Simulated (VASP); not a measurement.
Run report: In₂O₃, dielectric calculation (part 1 of 2)

In₂O₃ (R-3c, 10 atoms in the cell), computed with Kohn-Sham DFT of a periodic cell, LDA, VASP PAW LDA potentials, recommended, no spin polarisation (VASP 6.6.1).

The structure derives from an entry of the Crystallography Open Database. It belongs to a series of runs on one base structure; here: grid = ENCUT=650 k=2x2x2 EDIFF=1e-08 PREC=Accurate LREAL=False SIGMA=0.01.

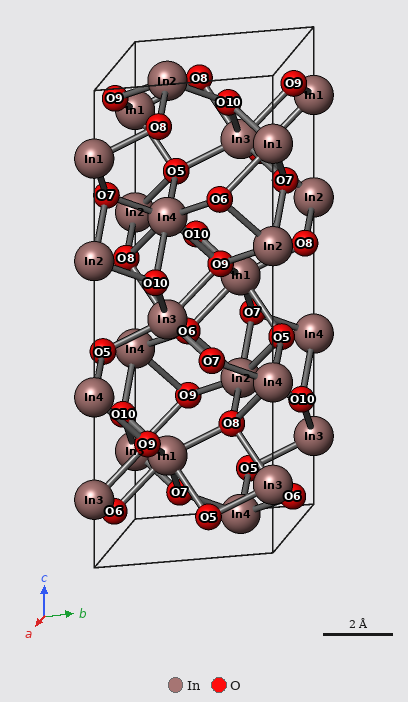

**Figure 1.** The structure as given in the input (ball-and-stick view of the cell 3 times as large as that of the calculation, set on its symmetry axes, seen slightly off an axis; atoms are numbered from 1 in the order of the input). Near neighbours in the crystal (not all of them lie inside the picture): In has 6 O at 2.12 to 2.26 Å; O has 4 In at 2.12 to 2.26 Å.

INCAR
```
SYSTEM = In2O3
  PREC = Accurate
  ENCUT = 650
  EDIFF = 1E-8
  ISMEAR = 0
  SIGMA = 0.01
  LREAL = .FALSE.
  LASPH = .TRUE.
  NELM = 100
  ALGO = Normal
  ISIF = 2
  LWAVE = .FALSE.
  LCHARG = .FALSE.
  LEPSILON = .TRUE.
```

KPOINTS
```
Automatic mesh
0
G
  2 2 2
  0 0 0
```

POSCAR
```
In2O3
1.0
    2.7435000000      1.5839604635      4.8366666667
   -2.7435000000      1.5839604635      4.8366666667
    0.0000000000     -3.1679209270      4.8366666667
In O
4 6
Direct
    0.8573100000      0.8573100000      0.8573100000
    0.6426900000      0.6426900000      0.6426900000
    0.1426900000      0.1426900000      0.1426900000
    0.3573100000      0.3573100000      0.3573100000
    0.0480000000      0.7500000000      0.4520000000
    0.7500000000      0.4520000000      0.0480000000
    0.4520000000      0.0480000000      0.7500000000
    0.9520000000      0.2500000000      0.5480000000
    0.2500000000      0.5480000000      0.9520000000
    0.5480000000      0.9520000000      0.2500000000
```

Launch command:
```bash
cat potpaw_LDA.64/In_d/POTCAR potpaw_LDA.64/O/POTCAR > POTCAR
mpirun -np 1 vasp_std > vasp.out
```

OSZICAR
```
N       E                     dE             d eps       ncg     rms          rms(c)
DAV:   1     0.138914580091E+04    0.13891E+04   -0.47583E+04   416   0.281E+03
DAV:   2     0.230290825016E+03   -0.11589E+04   -0.11230E+04   432   0.744E+02
DAV:   3    -0.469834450931E+02   -0.27727E+03   -0.27043E+03   448   0.308E+02
DAV:   4    -0.727841663727E+02   -0.25801E+02   -0.25618E+02   576   0.974E+01
DAV:   5    -0.732524995965E+02   -0.46833E+00   -0.46727E+00   536   0.149E+01    0.227E+01
DAV:   6    -0.636600643699E+02    0.95924E+01   -0.43622E+01   648   0.646E+01    0.193E+01
DAV:   7    -0.636961220662E+02   -0.36058E-01   -0.37996E+00   496   0.115E+01    0.459E+00
DAV:   8    -0.635878234093E+02    0.10830E+00   -0.34675E-01   656   0.388E+00    0.231E+00
DAV:   9    -0.635419120894E+02    0.45911E-01   -0.69634E-02   664   0.321E+00    0.400E-01
DAV:  10    -0.635394287547E+02    0.24833E-02   -0.18605E-02   608   0.133E+00    0.133E-01
[... 159 further cycles ...]
RMM:  12    -0.303416450566E+01   -0.91178E-05   -0.58591E-06   731   0.219E-03    0.309E-03
RMM:  13    -0.303415798808E+01    0.65176E-05   -0.11004E-05   789   0.148E-03    0.285E-03
RMM:  14    -0.303415527927E+01    0.27088E-05    0.16834E-06   791   0.114E-03    0.134E-03
RMM:  15    -0.303415503579E+01    0.24348E-06    0.43328E-06   755   0.956E-04    0.122E-03
RMM:  16    -0.303415519370E+01   -0.15790E-06   -0.37244E-07   618   0.913E-04    0.131E-03
RMM:  17    -0.303415518020E+01    0.13502E-07   -0.15430E-06   711   0.927E-04    0.740E-05
RMM:  18    -0.303415519550E+01   -0.15300E-07   -0.19099E-06   604   0.890E-04    0.501E-05
RMM:  19    -0.303415523461E+01   -0.39114E-07   -0.69935E-07   544   0.877E-04    0.348E-05
RMM:  20    -0.303415520078E+01    0.33834E-07   -0.26130E-06   533   0.874E-04    0.302E-05
RMM:  21    -0.303415517022E+01    0.30558E-07   -0.34572E-06   539   0.875E-04    0.755E-06
```

Parts of OUTCAR
```
SYSTEM = In2O3
   PREC = Accurate
   ENCUT = 650
   EDIFF = 1E-8
   ISMEAR = 0
   LREAL = .FALSE.
   LASPH = .TRUE.
   NELM = 100
   ISIF = 2
   LEPSILON = .TRUE.

 Found      4 irreducible k-points:

 Following reciprocal coordinates:
            Coordinates               Weight
  0.000000  0.000000  0.000000      1.000000
  0.500000 -0.000000 -0.000000      3.000000
  0.500000  0.500000 -0.000000      3.000000
  0.500000  0.500000  0.500000      1.000000
   k-points           NKPTS =      4   k-points in BZ     NKDIM =      4   number of bands    NBANDS=     52
   number of dos      NEDOS =    301   number of ions     NIONS =     10
   total plane-waves  NPLWV = 110592
   dimension x,y,z NGX =    48 NGY =   48 NGZ =   48
   dimension x,y,z NGXF=    96 NGYF=   96 NGZF=   96
   ions per type =               4   6
   NGX,Y,Z   is equivalent  to a cutoff of  13.80, 13.80, 13.80 a.u.
   NGXF,Y,Z  is equivalent  to a cutoff of  27.60, 27.60, 27.60 a.u.
 SYSTEM =  In2O3
   PREC   = accura    normal or accurate (medium, high low for compatibility)
   ISTART =      0    job   : 0-new  1-cont  2-samecut
   ICHARG =      2    charge: 1-file 2-atom 10-const
   ISPIN  =      1    spin polarized calculation?
   LNONCOLLINEAR =      F non collinear calculations
   LSORBIT =      F    spin-orbit coupling
   LASPH  =      T    aspherical Exc in radial PAW
   ENCUT  =  650.0 eV  47.77 Ry    6.91 a.u.  12.02 12.02 12.02*2*pi/ulx,y,z
   NELM   =    100;   NELMIN=  2; NELMDL= -5     # of ELM steps
   EDIFF  = 0.1E-07   stopping-criterion for ELM
   LREAL  =      F    real-space projection
   EDIFFG = 0.1E-06   stopping-criterion for IOM
   NSW    =      0    number of steps for IOM
   IBRION =     -1    ionic relax: 0-MD 1-quasi-New 2-CG
   NFREE  =      0    steps in history (QN), initial steepest desc. (CG)
   ISIF   =      2    stress and relaxation
   ISYM   =      2    0-nonsym 1-usesym 2-fastsym
   POTIM  = 0.5000    time-step for ionic-motion
   TEBEG  =    0.0;   TEEND  =   0.0 temperature during run
   PSTRESS=    0.0 pullay stress
   NELECT =      88.0000    total number of electrons
   NUPDOWN=      -1.0000    fix difference up-down
   EMIN   =  10.00;   EMAX   =-10.00  energy-range for DOS
   EFERMI =   0.00;   METHOD = LEGACY
   ISMEAR =     0;   SIGMA  =   0.01  broadening in eV -4-tet -1-fermi 0-gaus
   EFERMI_NEDOS =   21; number of points for ismear=-14 and -15
   IALGO  =     38    algorithm
   IMIX   =      4    mixing-type and parameters
     AMIX     =   0.40;   BMIX     =  1.00
     AMIX_MAG =   1.60;   BMIX_MAG =  1.00
  volume/ion in A,a.u.               =      12.61        85.10
  Fermi-wavevector in a.u.,A,eV,Ry     =   1.452068  2.744010 28.687886  2.108500
  Thomas-Fermi vector in A             =   2.569492
   LORBIT       =      0    0 simple, 1 ext, 2 COOP (PROOUT), +10 PAW based schemes
   GGA     = CA    functional components
   LHFCALC =     F    Hartree Fock is set to
   AEXX    =    0.0000 exact exchange contribution
   IVDW    =     0    specifies the selected vdW correction
   LEPSILON=     T    determine dielectric tensor
   LRPA    =     F    only Hartree local field effects (RPA)
 non-spin polarized calculation
 Gauss-broadening in eV      SIGMA  =   0.01
  energy-cutoff  :      650.00
  volume of cell :      126.11
 maximum number of plane-waves:      4764
   NGX = 25   NGY = 25   NGZ = 25

--------------------------------------- Ionic step        1  -------------------------------------------

 number of electron      88.0000008 magnetization

 E-fermi :   5.3383     XC(G=0): -11.7546     alpha+bet :-14.1700

 val. band max:        5.2802892264   @ k =   0.5000   0.5000  -0.0000
 cond. band min:       6.5075215914   @ k =   0.0000   0.0000   0.0000
 fundamental gap:      1.2272323650
 Fermi energy:         5.3383476183

 k-point     1 :       0.0000    0.0000    0.0000
  band No.  band energies     occupation
      1     -12.1009      2.00000
      2     -11.1815      2.00000
      3     -11.1815      2.00000
      4     -10.9359      2.00000
      5     -10.9359      2.00000
      6     -10.8289      2.00000
      7      -6.9684      2.00000
      8      -6.9684      2.00000
      9      -6.8083      2.00000
     10      -6.8083      2.00000
     11      -6.7990      2.00000
     12      -6.6739      2.00000
     13      -6.6420      2.00000
     14      -6.6420      2.00000
     15      -6.5921      2.00000
     16      -6.5921      2.00000
     17      -6.5349      2.00000
     18      -6.5349      2.00000
     19      -6.4103      2.00000
     20      -6.4099      2.00000
     21      -6.4099      2.00000
     22      -6.4015      2.00000
     23      -6.0801      2.00000
     24      -6.0801      2.00000
     25      -5.3159      2.00000
     26      -5.3159      2.00000
     27      -0.4768      2.00000
     28      -0.0949      2.00000
     29       1.1734      2.00000
     30       1.1734      2.00000
     31       1.9294      2.00000
     32       2.1874      2.00000
     33       2.6210      2.00000
     34       2.6210      2.00000
     35       2.7360      2.00000
     36       4.5129      2.00000
     37       4.5129      2.00000
     38       4.8229      2.00000
     39       4.9426      2.00000
     40       4.9426      2.00000
     41       5.0396      2.00000
     42       5.0396      2.00000
     43       5.2727      2.00000
     44       5.2727      2.00000
     45       6.5075      0.00000
     46      10.7126      0.00000
     47      11.4115      0.00000
     48      12.4808      0.00000
     49      14.3455      0.00000
     50      14.3456      0.00000
     51      14.3461      0.00000
     52      14.6087      0.00000

 k-point     2 :       0.5000   -0.0000   -0.0000
  band No.  band energies     occupation
      1     -11.4989      2.00000
      2     -11.4989      2.00000
      3     -11.0777      2.00000
      4     -11.0777      2.00000
      5     -11.0310      2.00000
      6     -11.0310      2.00000
      7      -6.9036      2.00000
      8      -6.9036      2.00000
      9      -6.7698      2.00000
     10      -6.7698      2.00000
     11      -6.7223      2.00000
     12      -6.7223      2.00000
     13      -6.6988      2.00000
     14      -6.6988      2.00000
     15      -6.5907      2.00000
     16      -6.5907      2.00000
     17      -6.5336      2.00000
     18      -6.5336      2.00000
     19      -6.4051      2.00000
     20      -6.4051      2.00000
     21      -6.3984      2.00000
     22      -6.3984      2.00000
     23      -5.9441      2.00000
     24      -5.9441      2.00000
     25      -5.7322      2.00000
     26      -5.7322      2.00000
     27       0.0937      2.00000
     28       0.0937      2.00000
     29       0.9237      2.00000
     30       0.9237      2.00000
     31       2.4354      2.00000
     32       2.4354      2.00000
     33       2.9857      2.00000
     34       2.9857      2.00000
     35       3.7798      2.00000
     36       3.7798      2.00000
     37       4.3347      2.00000
     38       4.3347      2.00000
     39       4.3786      2.00000
     40       4.3786      2.00000
     41       4.5401      2.00000
     42       4.5401      2.00000
     43       5.2538      2.00000
     44       5.2538      2.00000
     45      10.1883      0.00000
     46      10.1883      0.00000
     47      11.0494      0.00000
     48      11.0494      0.00000
     49      13.5461      0.00000
     50      13.5461      0.00000
     51      14.2997      0.00000
     52      14.2997      0.00000

 k-point     3 :       0.5000    0.5000   -0.0000
  band No.  band energies     occupation
      1     -11.6364      2.00000
      2     -11.3640      2.00000
      3     -11.2055      2.00000
      4     -11.0444      2.00000
      5     -11.0367      2.00000
      6     -10.8284      2.00000
      7      -6.9328      2.00000
      8      -6.8735      2.00000
      9      -6.8386      2.00000
     10      -6.8197      2.00000
     11      -6.8026      2.00000
     12      -6.7535      2.00000
     13      -6.7388      2.00000
     14      -6.7365      2.00000
     15      -6.6738      2.00000
     16      -6.5286      2.00000
     17      -6.5080      2.00000
     18      -6.4849      2.00000
     19      -6.4802      2.00000
     20      -6.3796      2.00000
     21      -6.3611      2.00000
     22      -6.3148      2.00000
     23      -6.2518      2.00000
     24      -6.2125      2.00000
     25      -5.7621      2.00000
     26      -5.1906      2.00000
     27       0.1723      2.00000
     28       0.7214      2.00000
     29       1.4457      2.00000
     30       1.4986      2.00000
     31       1.9090      2.00000
     32       2.3482      2.00000
     33       2.3697      2.00000
     34       2.9973      2.00000
     35       3.0517      2.00000
     36       3.2754      2.00000
     37       4.1739      2.00000
     38       4.2863      2.00000
     39       4.2892      2.00000
     40       4.4265      2.00000
     41       4.7559      2.00000
     42       4.9667      2.00000
     43       5.2299      2.00000
     44       5.2803      2.00000
     45      10.4179      0.00000
     46      10.7262      0.00000
     47      11.6684      0.00000
     48      11.7496      0.00000
     49      12.4859      0.00000
     50      12.9353      0.00000
     51      13.3999      0.00000
     52      15.2942      0.00000
```
